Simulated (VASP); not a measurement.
# Lattice of MnAs across functionals and dispersion corrections, part 2 of 2

Which functional gives the lattice of MnAs as experiment finds it, and is a dearer one worth its cost? LASPH is on for some levels and off for others; the table marks which. The start is a cell from a database of measured crystal structures.

VASP 6.6.1, plane waves and PAW; the level of theory is named at each step.

Still holding for the runs below: The magnetic state follows from one typed start and may not be the lowest. The k-mesh is coarse for a metal.

So far. Step 6 (Relaxation with PBE + D3(BJ)): It ends at 15.17 Å³/atom, -10.5 % from the start, with -0.08 GPa left. The conventional cell has a = 3.601 and c = 5.403 Å. The largest moment is 2.70 μB. Against plain PBE, the dispersion term moves a by -1.8 % and c by -2.2 %. Step 7 (Relaxation with r2SCAN + rVV10): It ends at 16.97 Å³/atom, +0.1 % from the start, with -0.01 GPa left. The conventional cell has a = 3.736 and c = 5.615 Å. The largest moment is 3.66 μB.

The database entry behind the starting cell differs from later determinations by our own check (0.1 to 0.3 % short, probably kX units), so it need not match the best structure at ambient conditions.

## 8. Relaxation with optB88-vdW

This step: optB88-vdW, spin-polarised from a ferromagnetic start; plane waves and PAW (Mn_pv, As) (VASP 6.6.1).

optB88-vdW pairs nonlocal correlation with a B88-type exchange refitted to the binding of molecular dimers.

Input file INCAR:

```
SYSTEM = MnAs
PREC = Accurate
ENCUT = 520
EDIFF = 1E-06
NELM = 100
ISMEAR = -1
SIGMA = 0.05
LREAL = .FALSE.
ALGO = Normal
GGA = BO
AGGAC = 0
LUSE_VDW = .TRUE.
PARAM1 = 0.1833333333
PARAM2 = 0.22
LASPH = .TRUE.
NBANDS = 26
ISPIN = 2
MAGMOM = 4 4 0 0
LMAXMIX = 4
LORBIT = 11
LWAVE = .FALSE.
LCHARG = .FALSE.
KPAR = 4
IBRION = 2
NSW = 60
ISIF = 3
EDIFFG = -0.01
```

Input file POSCAR:

```
MnAs
1.0
    3.7100000000      0.0000000000      0.0000000000
   -1.8550000000      3.2129542480      0.0000000000
    0.0000000000      0.0000000000      5.6910000000
Mn As
2 2
Direct
    0.0000000000      0.0000000000      0.0000000000
    0.0000000000      0.0000000000      0.5000000000
    0.3333333333      0.6666666667      0.2500000000
    0.6666666667      0.3333333333      0.7500000000
```

Input file KPOINTS:

```
Automatic mesh
0
Gamma
6 6 4
0 0 0
```

Potentials, in the order of the species: Mn_pv and As (PBE family, release 64).

On the command line:

```
$ mpirun -np 4 vasp_std
```

Elapsed: 4.1 min, on 4 MPI ranks of Intel Xeon 6975P-C (Granite Rapids), shared host; peak memory 1.9 GiB.

Spin moment in the PAW sphere by atom:

| atom | spin moment in the PAW sphere (μB) |
| --- | --- |
| Mn1 | 2.87 |
| Mn2 | 2.87 |
| As3 | -0.10 |
| As4 | -0.10 |

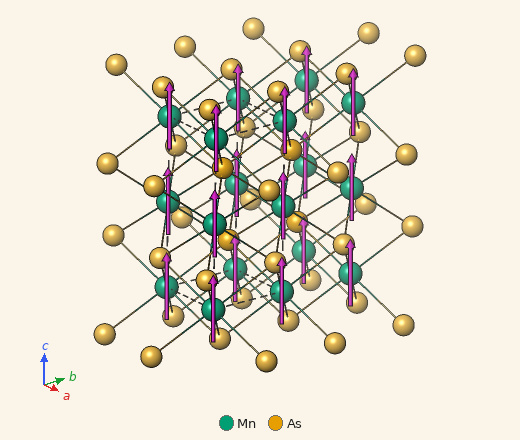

Spin moment in the PAW sphere as arrows, the longest 2.87 μB. Up and down stand for the sign. Arrows give size and sign along the axis of quantisation, drawn up and down the page. 1×2×1 cells are drawn. Some periodic images of atoms are drawn too.

It ends at 15.97 Å³/atom, -5.8 % from the start, with 0.03 GPa left. The conventional cell has a = 3.659 and c = 5.507 Å. The largest moment is 2.87 μB.

## 9. Relaxation with vdW-DF-cx

This step: vdW-DF-cx, spin-polarised from a ferromagnetic start; plane waves and PAW (Mn_pv, As) (VASP 6.6.1).

vdW-DF-cx takes its exchange from the same plasmon model as its correlation.

Edit INCAR of step 8 so:

```diff
@@ -9,7 +9,5 @@
 ALGO = Normal
-GGA = BO
+GGA = CX
 AGGAC = 0
 LUSE_VDW = .TRUE.
-PARAM1 = 0.1833333333
-PARAM2 = 0.22
 LASPH = .TRUE.
```

POSCAR is that of step 8.

KPOINTS is that of step 8.

On the command line:

```
$ mpirun -np 4 vasp_std
```

Wall time 2.7 min (4 MPI ranks); peak memory 1.8 GiB; 11 min of CPU time.

It ends at 15.08 Å³/atom, -11.1 % from the start, with 0.07 GPa left. The conventional cell has a = 3.596 and c = 5.385 Å. The largest moment is 2.59 μB.

## 10. The cells as a table

This step: relaxed cells at several levels; plane waves and PAW (VASP 6.6.1).

No new run; the numbers come from the runs before.

Lengths are those of the conventional cell; cost is the wall time of each run, as given at its step, times its ranks, without the set-up around it; LASPH differs between rows, which moves results and costs too. Results by level, by row:

| level | volume (Å³/atom) | change from the start (%) | a (Å) | c (Å) | largest site moment (μB) | cost (core minutes) | LASPH |
| --- | --- | --- | --- | --- | --- | --- | --- |
| LDA | 13.9 | -18.1 | 3.503 | 5.231 | 1.819 | 3.07 | off |
| PBEsol | 14.89 | -12.2 | 3.585 | 5.353 | 2.578 | 3.47 | off |
| PBE | 16.09 | -5.1 | 3.669 | 5.523 | 3.002 | 2.27 | off |
| r2SCAN | 17.21 | 1.5 | 3.751 | 5.65 | 3.708 | 12.9 | on |
| PBE + D3(BJ) | 15.17 | -10.5 | 3.601 | 5.403 | 2.698 | 2.33 | off |
| r2SCAN + rVV10 | 16.97 | 0.1 | 3.736 | 5.615 | 3.663 | 17.9 | on |
| optB88-vdW | 15.97 | -5.8 | 3.659 | 5.507 | 2.869 | 16.5 | on |
| vdW-DF-cx | 15.08 | -11.1 | 3.596 | 5.385 | 2.59 | 10.7 | on |

## 11. Results

| Item | Value |
| --- | --- |
| volume, LDA | 13.90 Å³/atom |
| volume, PBEsol | 14.89 Å³/atom |
| volume, PBE | 16.09 Å³/atom |
| volume, r2SCAN | 17.21 Å³/atom |
| volume, PBE + D3(BJ) | 15.17 Å³/atom |
| volume, r2SCAN + rVV10 | 16.97 Å³/atom |
| volume, optB88-vdW | 15.97 Å³/atom |
| volume, vdW-DF-cx | 15.08 Å³/atom |

For MnAs the levels give volumes between 13.90 Å³/atom (LDA) and 17.21 Å³/atom (r2SCAN), a spread of 23.9 %, while the cost of the finished runs spans a factor of 7.9. Within 1 % of experiment on every length: r2SCAN. The nearest is r2SCAN. Thermal and zero-point expansion, often some tenths of a per cent in length, bear on this order: with the measured lengths lowered by an assumed 0.4 % the nearest becomes r2SCAN + rVV10. The costs hold the number of ionic steps as well as the price of the functional. The closing table has room for seven levels; vdW-DF-cx stands in the table of levels alone. Adding D3(BJ) to PBE changes the volume by -5.7 % (a by -1.8 % and c by -2.2 %). Adding rVV10 to r2SCAN changes the volume by -1.4 % (a by -0.4 % and c by -0.6 %). Within 0.02 Å all end in space group P6_3/mmc; the runs can't lower the symmetry of the start. The k-sampling is coarse for a metal, so the Fermi level, moments, pressures and the shape of the cell carry errors. Only the typed magnetic starts were tried, so the magnetic ground state may differ and with it the other results. LASPH is on for some levels and off for others, so differences between them are not the functional's alone. The largest site moment differs between levels, from 1.82 μB (LDA) to 3.71 μB (r2SCAN); larger moments and larger volumes go together in magnets, so the two can't be judged apart. Each is a single relaxation on the plane waves of the start cell, so larger changes of volume carry a basis-set error that was not tested here.

Calculation against experiment:

| quantity | measured | LDA | PBEsol | PBE | r2SCAN | PBE + D3(BJ) | r2SCAN + rVV10 | optB88-vdW |
| --- | --- | --- | --- | --- | --- | --- | --- | --- |
| lattice constant a (Å) | 3.72132 | 3.503 (-5.9 %) | 3.585 (-3.7 %) | 3.669 (-1.4 %) | 3.751 (+0.8 %) | 3.601 (-3.2 %) | 3.736 (+0.4 %) | 3.659 (-1.7 %) |
| lattice constant c (Å) | 5.70548 | 5.231 (-8.3 %) | 5.353 (-6.2 %) | 5.523 (-3.2 %) | 5.650 (-1.0 %) | 5.403 (-5.3 %) | 5.615 (-1.6 %) | 5.507 (-3.5 %) |

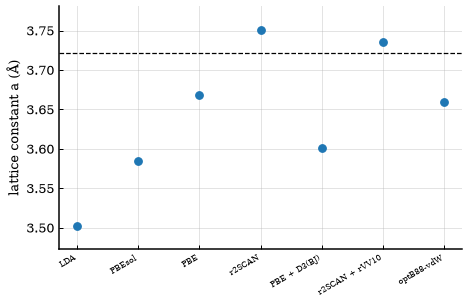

The lattice constant a by level; the dashed line is the measured value.

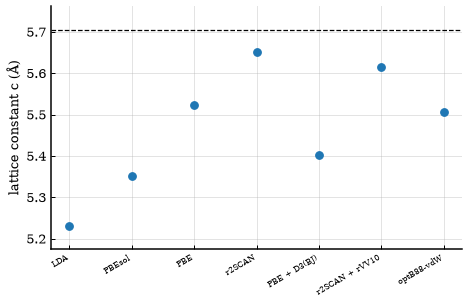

The lattice constant c by level; the dashed line is the measured value.

Measured values from pmc:11337163 (2024).

**Verdict.** For the lattice constant a, of the levels listed nearest comes r2SCAN + rVV10 (+0.4 %) and farthest LDA (-5.9 %). For the lattice constant c, of the levels listed nearest comes r2SCAN (-1.0 %) and farthest LDA (-8.3 %). The magnetic state of these runs (an ordered one) need not be that of the sample, so the match is not graded. For lattice constants the calculation has a static lattice, without zero-point motion or thermal expansion (measured at up to 298 K).

[Lines on the potential files, build, host, timing and source positions are cut from VASP's logs without a mark.]

[Logs are printed without paths, hosts, clocks, repeated set-up lines and the standing remarks that a program may print on its own settings, such as how far it seeks lower states.]

[Hosts, paths, dates, database ids (printed as entryN), source tags and the programs' standing remarks are cut or masked in the printed files.]

[A measured line is paired with the nearest computed mode of its activity, which favours agreement.]

[In band tables of VASP the shares of atoms and orbitals are scaled to a sum of 1 inside the atoms' spheres.]
